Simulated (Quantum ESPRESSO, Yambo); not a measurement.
Related calculations, starting from WS2 (Tungstenite).

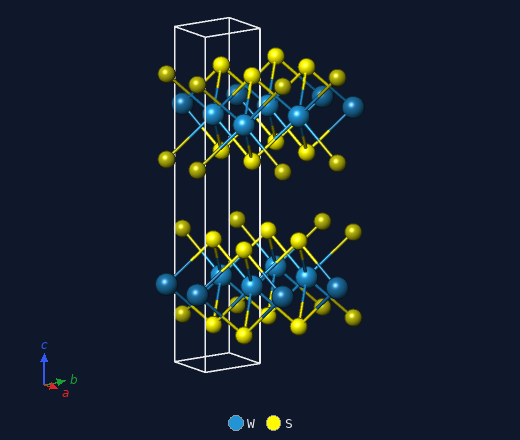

The structure (tungsten blue, sulfur yellow). 2×2×1 cells are drawn. Some periodic images of atoms are drawn too.

```
W S
1.0
     3.15320    0.00000    0.00000
    -1.57660    2.73075    0.00000
     0.00000    0.00000   12.32300
W S
2 4
Direct
  0.33333 0.66667 0.25000
  0.66667 0.33333 0.75000
  0.33333 0.66667 0.62250
  0.66667 0.33333 0.12250
  0.33333 0.66667 0.87750
  0.66667 0.33333 0.37750
```

The cell and positions come from the Crystallography Open Database and are kept as given unless a step says otherwise. Spin-orbit coupling is left out unless a run names it.

Gaps on the mesh. One mesh (6×6×2), Godby-Needs plasmon pole, 182 bands in every cell; hydrostatic strain per length. Fractional positions are the same in all cells, though this structure has free coordinates, so these are clamped-ion slopes. Program: Yambo 5.3.0.

| run | strain (%) | PBE gap (eV) | G0W0 gap (eV) |
| --- | --- | --- | --- |
| -2 % | -2 | 0.912 | 1.285 |
| +0 % | 0 | 0.981 | 1.351 |
| +1 % | 1 | 1.007 | 1.376 |
| +2 % | 2 | 1.029 | 1.395 |

Q: Fit the last column against the strain by a parabola and predict the withheld run, -1 % (strain = -1). How good is the prediction?

A parabola y = a + b x + c x² by least squares on 4 rows; the slopes between neighbouring rows, +0.0331, +0.0254 and +0.0194 eV per %, show how far the series bends.

G0W0: 1.351 +0.0278 x −0.0027 x² eV, with an r.m.s. residual of 0.000 eV. It predicts 1.320 eV; the run gave 1.320 eV, a miss of +0.000 eV, 0 % of the range of the series. The prediction is good.

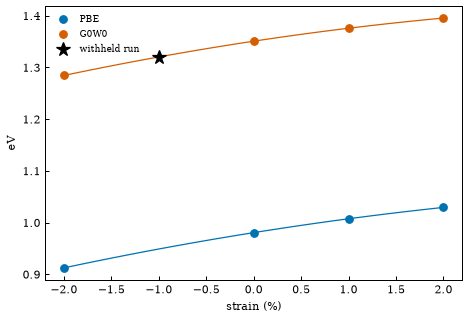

The fit and the withheld run.

At zero strain the slopes are +29 (PBE) and +28 (G0W0) meV per %. A change of 1 % in length is 3 % in volume, so the volume deformation potential of this gap is 0.93 eV in G0W0.

Limits: not at the basis limit; no spin-orbit coupling; coarse k mesh.

Wall times in the study that this comes from, which may hold more runs than are used here (PBE, WS2, 6 atoms, k-mesh 6×6×2, cutoff 62 Ry), on shared hosts:

| program | run | bands | hardware | runs | wall time |
| --- | --- | --- | --- | --- | --- |
| Quantum ESPRESSO's pw.x | SCF | – | 4 MPI ranks of Arm Neoverse V1 | 5 | 19 to 23 s each |
| Quantum ESPRESSO's pw.x | states at fixed density | 182 | 4 MPI ranks of Arm Neoverse V1 | 5 | 48 to 58 s each |

Each time is that of one step. Some steps read the files of earlier runs, which need not all be listed here.

[Paths, hosts, dates, memory and timing lines, banners, echoed tables and standing remarks are left out of the program output.]

[Logs are printed without paths, hosts, clocks, repeated set-up lines and the standing remarks that a program may print on its own settings, such as how far it seeks lower states.]

[Runs of the session that timed out or met a known fault of the program may be left out.]

[Hosts, paths, dates, database ids (printed as entryN), source tags and the programs' standing remarks are cut or masked in the printed files.]

[This study's Quantum ESPRESSO runs used version 7.5.]
